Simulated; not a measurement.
# Collinear magnetic orders of CoTe, part 2 of 2

Aim: find out whether CoTe carries moments, and which collinear order costs least.

Plane-wave spin-polarised DFT; first run at PBE with U = 3.5 eV on Co d; each input names its own settings.

So far, largest site moment (μB): step 2 (start 1: ferro ++) 1.40; step 3 (run 2 (antiferro q=(0,1/2,0) +−−+)) 1.45.

The database entry behind the starting cell differs from later determinations by our own check (0.1 to 0.3 % short, probably kX units), so it need not match the best structure at ambient conditions.

**4. Start 3: antiferro +−**

Level of this step: PBE with U = 3.5 eV on Co d; plane-wave spin-polarised DFT, collinear, PAW, self-consistent single point; PAW set soft_1.

A self-consistent run from these starting moments shows which magnetic state they lead to.

The shells start from the occupation matrices of the lowest run so far, in the hope that the orders share one orbital state.

File input.yaml:

```yaml
crystal:
  lattice:
    - [3.886, 0.0, 0.0]
    - [-1.943, 3.3653747191, 0.0]
    - [0.0, 0.0, 5.36]
  atoms:
    - { symbol: Co, position: [0.0, 0.0, 0.0], spin: 3.0 }
    - { symbol: Co, position: [0.0, 0.0, 0.5], spin: -3.0 }
    - { symbol: Te, position: [0.3333333333, 0.6666666667, 0.25] }
    - { symbol: Te, position: [0.6666666667, 0.3333333333, 0.75] }
magnetization:
  spin_polarized: true
kpoints:
  mp_grid: { grid: [8, 8, 4] }
hamiltonian:
  xc: pbe
  hubbard:
    occupation_matrices:
      a0_more:
        matrix:
          - [0.9441, 0.0, 0.0, 0.0, 0.0]
          - [0.0, 0.9414, 0.0, 0.0, -0.0295]
          - [0.0, 0.0, 0.9414, -0.0295, 0.0]
          - [0.0, 0.0, -0.0295, 0.9372, 0.0]
          - [0.0, -0.0295, 0.0, 0.0, 0.9372]
      a0_less:
        matrix:
          - [0.947, 0.0, 0.0, 0.0, 0.0]
          - [0.0, 0.4527, 0.0, 0.0, -0.3485]
          - [0.0, 0.0, 0.4527, -0.3485, 0.0]
          - [0.0, 0.0, -0.3485, 0.7178, 0.0]
          - [0.0, -0.3485, 0.0, 0.0, 0.7178]
      a1_more:
        matrix:
          - [0.9441, 0.0, 0.0, 0.0, 0.0]
          - [0.0, 0.9414, 0.0, 0.0, 0.0295]
          - [0.0, 0.0, 0.9414, 0.0295, 0.0]
          - [0.0, 0.0, 0.0295, 0.9372, 0.0]
          - [0.0, 0.0295, 0.0, 0.0, 0.9372]
      a1_less:
        matrix:
          - [0.947, 0.0, 0.0, 0.0, 0.0]
          - [0.0, 0.4527, 0.0, 0.0, 0.3485]
          - [0.0, 0.0, 0.4527, 0.3485, 0.0]
          - [0.0, 0.0, 0.3485, 0.7178, 0.0]
          - [0.0, 0.3485, 0.0, 0.0, 0.7178]
    sites:
      - { site: 0, l: d, u_eff: 3.5, starting_ns: [{ spin: up, occupation_matrix: a0_more }, { spin: down, occupation_matrix: a0_less }] }
      - { site: 1, l: d, u_eff: 3.5, starting_ns: [{ spin: up, occupation_matrix: a1_less }, { spin: down, occupation_matrix: a1_more }] }
    projectors: ortho-atomic
  pseudopotentials: { kind: paw, paw: { folder: soft_1 } }
scf:
  occupations: { method: fermi_dirac, width: 0.05 }
  lower_state_search: "off"
checkpoint:
  write: ground.run
  compress: false
  write_wavefunctions: false
  write_every: 100000
```

The run is started by

```console
> dft run input.yaml --threads 4 --pin off --max-ram 8192MiB --backend cpu --events-out ev --progress --plain --runs-dir out
```

Numbers of over 12 decimals in the logs are rounded to 6 here.

The program printed:

```text
[...]
Crystal: 4 atoms, lattice volume = 70.097 Å³
Basis set: ecut = 420 eV, 1397 PW (Γ)
Bands: 44, of which v1, the nominal top of the filled ones, is band 33 counted from 1 (32 counted from 0)
Symmetry: 12 space group operations
[...]
k-points: 35 of 256
[...]
Starting moments: Σ|m| = 6 μB on 2 of 4 sites
[...]
Free energy (F): -24208.402992 eV
[...]
Internal energy: -24208.379030 eV  (E = F + TS)
E sigma→0 (E₀):  -24208.391011 eV
Entropy (-TS):   -0.023962 eV (-5.991 meV/atom)
Fermi energy:    15.384926 eV
[...]
--- Specified on-site occupations, and those of the state reported ---
  electrons in the specified blocks: 15.9786 specified, 16.0320 found
[...]
Occupation matrices written to <dir>
[key lines of the parts left out:]
SCF converged after 17 iterations
Magnetization: 0.0000 μB (33.0000 up, 33.0000 down)
```

Run time: 5.5 s. Hardware: 4 threads of Arm Neoverse V1, shared host; peak memory 0.49 GiB.

Site moment by atom:

```
atom  site moment (μB)
 Co1              1.35
 Co2             -1.35
 Te3              0.00
 Te4              0.00
```

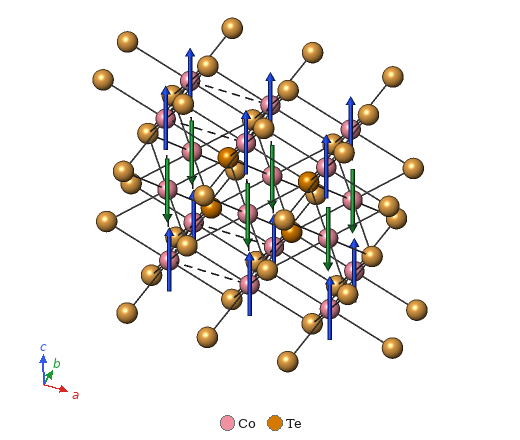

Site moment as arrows, the longest 1.35 μB. Up and down stand for the sign. Arrows give size and sign along the axis of quantisation, drawn up and down the page. The two directions have two colours. 2×1×1 cells are drawn. Some periodic images of atoms are drawn too.

The run ends antiferromagnetic, with moments up to 1.35 μB, 115 meV an atom above the first run in free energy.

**5. Order 4, typed as antiferro q=(0,1/2,0) +−+−**

The shells start from the occupation matrices of the lowest run so far, in the hope that the orders share one orbital state.

This order needs a doubled cell of 8 atoms.

Changes to input.yaml since step 4:

```diff
@@ -3,3 +3,3 @@
     - [3.886, 0.0, 0.0]
-    - [-1.943, 3.3653747191, 0.0]
+    - [-3.886, 6.7307494382, 0.0]
     - [0.0, 0.0, 5.36]
@@ -7,5 +7,9 @@
     - { symbol: Co, position: [0.0, 0.0, 0.0], spin: 3.0 }
-    - { symbol: Co, position: [0.0, 0.0, 0.5], spin: -3.0 }
-    - { symbol: Te, position: [0.3333333333, 0.6666666667, 0.25] }
-    - { symbol: Te, position: [0.6666666667, 0.3333333333, 0.75] }
+    - { symbol: Co, position: [0.0, 0.5, 0.0], spin: -3.0 }
+    - { symbol: Co, position: [0.0, 0.0, 0.5], spin: 3.0 }
+    - { symbol: Co, position: [0.0, 0.5, 0.5], spin: -3.0 }
+    - { symbol: Te, position: [0.3333333333, 0.3333333334, 0.25] }
+    - { symbol: Te, position: [0.3333333333, 0.8333333333, 0.25] }
+    - { symbol: Te, position: [0.6666666667, 0.1666666666, 0.75] }
+    - { symbol: Te, position: [0.6666666667, 0.6666666666, 0.75] }
 magnetization:
@@ -13,3 +17,3 @@
 kpoints:
-  mp_grid: { grid: [8, 8, 4] }
+  mp_grid: { grid: [8, 4, 4] }
 hamiltonian:
@@ -48,3 +52,5 @@
       - { site: 0, l: d, u_eff: 3.5, starting_ns: [{ spin: up, occupation_matrix: a0_more }, { spin: down, occupation_matrix: a0_less }] }
-      - { site: 1, l: d, u_eff: 3.5, starting_ns: [{ spin: up, occupation_matrix: a1_less }, { spin: down, occupation_matrix: a1_more }] }
+      - { site: 1, l: d, u_eff: 3.5, starting_ns: [{ spin: up, occupation_matrix: a0_less }, { spin: down, occupation_matrix: a0_more }] }
+      - { site: 2, l: d, u_eff: 3.5, starting_ns: [{ spin: up, occupation_matrix: a1_more }, { spin: down, occupation_matrix: a1_less }] }
+      - { site: 3, l: d, u_eff: 3.5, starting_ns: [{ spin: up, occupation_matrix: a1_less }, { spin: down, occupation_matrix: a1_more }] }
     projectors: ortho-atomic
```

The program printed:

```text
[...]
Crystal: 8 atoms, lattice volume = 140.195 Å³
Basis set: ecut = 420 eV, 2759 PW (Γ)
Bands: 87, of which v1, the nominal top of the filled ones, is band 66 counted from 1 (65 counted from 0)
Symmetry: 8 space group operations
[...]
k-points: 39 of 128
[...]
Starting moments: Σ|m| = 12 μB on 4 of 8 sites
[...]
Free energy (F): -48417.108706 eV
[...]
Internal energy: -48417.072019 eV  (E = F + TS)
E sigma→0 (E₀):  -48417.090362 eV
Entropy (-TS):   -0.036686 eV (-4.586 meV/atom)
Fermi energy:    15.544066 eV
[...]
--- Specified on-site occupations, and those of the state reported ---
  electrons in the specified blocks: 31.9572 specified, 31.9367 found
[...]
Occupation matrices written to <dir>
[key lines of the parts left out:]
SCF converged after 32 iterations
Magnetization: -0.0000 μB (66.0000 up, 66.0000 down)
```

Wall time 62 s (4 threads); peak memory 1.1 GiB.

The run ends antiferromagnetic, with moments up to 1.45 μB, 77.0 meV an atom above the first run in free energy.

**6. Order 5, typed as antiferro q=(0,0,1/2) +−+−**

To compare like with like, the orbital state of the lowest run so far is carried over.

The cell is doubled to 8 atoms to hold this order.

This run holds the same structure in another cell (b 7.772 → 3.886 Å, c 5.360 → 10.720 Å).

Changes to input.yaml since step 5:

```diff
@@ -3,13 +3,13 @@
     - [3.886, 0.0, 0.0]
-    - [-3.886, 6.7307494382, 0.0]
-    - [0.0, 0.0, 5.36]
+    - [-1.943, 3.3653747191, 0.0]
+    - [0.0, 0.0, 10.72]
   atoms:
     - { symbol: Co, position: [0.0, 0.0, 0.0], spin: 3.0 }
-    - { symbol: Co, position: [0.0, 0.5, 0.0], spin: -3.0 }
-    - { symbol: Co, position: [0.0, 0.0, 0.5], spin: 3.0 }
-    - { symbol: Co, position: [0.0, 0.5, 0.5], spin: -3.0 }
-    - { symbol: Te, position: [0.3333333333, 0.3333333334, 0.25] }
-    - { symbol: Te, position: [0.3333333333, 0.8333333333, 0.25] }
-    - { symbol: Te, position: [0.6666666667, 0.1666666666, 0.75] }
-    - { symbol: Te, position: [0.6666666667, 0.6666666666, 0.75] }
+    - { symbol: Co, position: [0.0, 0.0, 0.5], spin: -3.0 }
+    - { symbol: Co, position: [0.0, 0.0, 0.25], spin: 3.0 }
+    - { symbol: Co, position: [0.0, 0.0, 0.75], spin: -3.0 }
+    - { symbol: Te, position: [0.3333333333, 0.6666666667, 0.125] }
+    - { symbol: Te, position: [0.3333333333, 0.6666666667, 0.625] }
+    - { symbol: Te, position: [0.6666666667, 0.3333333333, 0.375] }
+    - { symbol: Te, position: [0.6666666667, 0.3333333333, 0.875] }
 magnetization:
@@ -17,3 +17,3 @@
 kpoints:
-  mp_grid: { grid: [8, 4, 4] }
+  mp_grid: { grid: [8, 8, 2] }
 hamiltonian:
```

The program printed:

```text
[...]
Crystal: 8 atoms, lattice volume = 140.195 Å³
Basis set: ecut = 420 eV, 2783 PW (Γ)
Bands: 87, of which v1, the nominal top of the filled ones, is band 66 counted from 1 (65 counted from 0)
Symmetry: 12 space group operations
[...]
k-points: 20 of 128 (time reversal used)
[...]
Starting moments: Σ|m| = 12 μB on 4 of 8 sites
[...]
Free energy (F): -48417.312848 eV
[...]
Internal energy: -48417.296035 eV  (E = F + TS)
E sigma→0 (E₀):  -48417.304442 eV
Entropy (-TS):   -0.016813 eV (-2.102 meV/atom)
Fermi energy:    15.690755 eV
[...]
--- Specified on-site occupations, and those of the state reported ---
  electrons in the specified blocks: 31.9572 specified, 31.9885 found
[...]
Occupation matrices written to <dir>
[key lines of the parts left out:]
SCF converged after 16 iterations
Magnetization: 0.0000 μB (66.0000 up, 66.0000 down)
```

Run time: 13 s. Hardware: 4 threads; peak memory 0.73 GiB.

The run ends antiferromagnetic, with moments up to 1.38 μB, 51.5 meV an atom above the first run in free energy.

**7. The states side by side**

Lowest of the starts tried; no proof of the ground state. Ranking, by row:

```
               typed order        final state  order kept  energy over the lowest (meV an atom)  energy (meV a magnetic atom)  largest moment (μB)  net moment (μB a cell)  atoms
                  ferro ++      ferromagnetic         yes                                     0                             0                  1.4                   2.322      4
antiferro q=(0,1/2,0) +--+  antiferromagnetic         yes                                 16.37                         32.74                1.452                       0      8
antiferro q=(0,0,1/2) +-+-  antiferromagnetic         yes                                 51.49                           103                1.381                       0      8
antiferro q=(0,1/2,0) +-+-  antiferromagnetic         yes                                 77.01                           154                1.451                       0      8
              antiferro +-  antiferromagnetic         yes                                 114.8                         229.7                1.352                       0      4
```

**8. Check by the couplings**

Couplings from a run on the lowest state (constrained moments), the nearest shells, then any above a tenth of the largest J:

```
 pair  distance (Å)  mean J (meV)  range within the shell (meV)
Co–Co          2.68         -1.71                             0
Co–Co          3.89         -2.88                             0
Co–Co          4.72          7.93                             0
Co–Co          5.36        -0.466                             0
Co–Co          6.62        -0.557                             0
Co–Co          6.73        -0.181                             0
Co–Co          7.24        -0.227                             0
Co–Co          7.77        0.0661                             0
Co–Co          8.60          1.33                           1.8
```

With E = −Σ J e·e over ordered pairs, summed pair by pair out to 11.40 Å, the orders cost (meV a magnetic atom):

```
               typed order  self-consistent  from the couplings
                  ferro ++              0.0                 0.0
antiferro q=(0,1/2,0) +--+             32.7                43.0
antiferro q=(0,0,1/2) +-+-            103.0               109.8
antiferro q=(0,1/2,0) +-+-            154.0               111.1
              antiferro +-            229.7               175.1
```

**9. Results**

* lowest state found: ferromagnetic (typed ferro ++)
* largest site moment in that state: 1.40 μB
* net moment a cell in that state: 2.32 μB
* next state: antiferromagnetic, 32.7 meV a magnetic atom higher

**Reading.** Of the runs that finished, the ferromagnetic state from the start «ferro ++» lies lowest, with moments up to 1.40 μB, 33 meV a magnetic atom below the next, an antiferromagnetic state. The couplings rank the orders as the self-consistent runs do; the largest miss is 54.6 meV, on an order at 230 meV.

**Limits.** Only free energies at a smearing of 0.05 eV are compared; with states at the Fermi level the differences shift at zero width. Only 5 distinct collinear end states were compared; further patterns, canted and longer-period orders are not in the ranking. The cell is a database entry; whether it is the phase that this substance takes at low temperature was not checked, so the results belong to this structure alone. This state has no gap, for one spin at least. Whether the real crystal is a metal was not checked: correlation or a distortion that this level or cell lacks can open a gap in such compounds, and a U can create order in a metal.

[Logs and program files are shortened in this print: banners, set-up blocks, solver, clock and traceback lines can be left out without a mark of their own.]

[Logs are printed without paths, hosts, clocks, repeated set-up lines and the standing remarks that a program may print on its own settings, such as how far it seeks lower states.]

[Hosts, paths, dates, database ids (printed as entryN), source tags and the programs' standing remarks are cut or masked in the printed files.]

[Where a cell is said to come from a database of computed structures, the database is the Materials Project.]
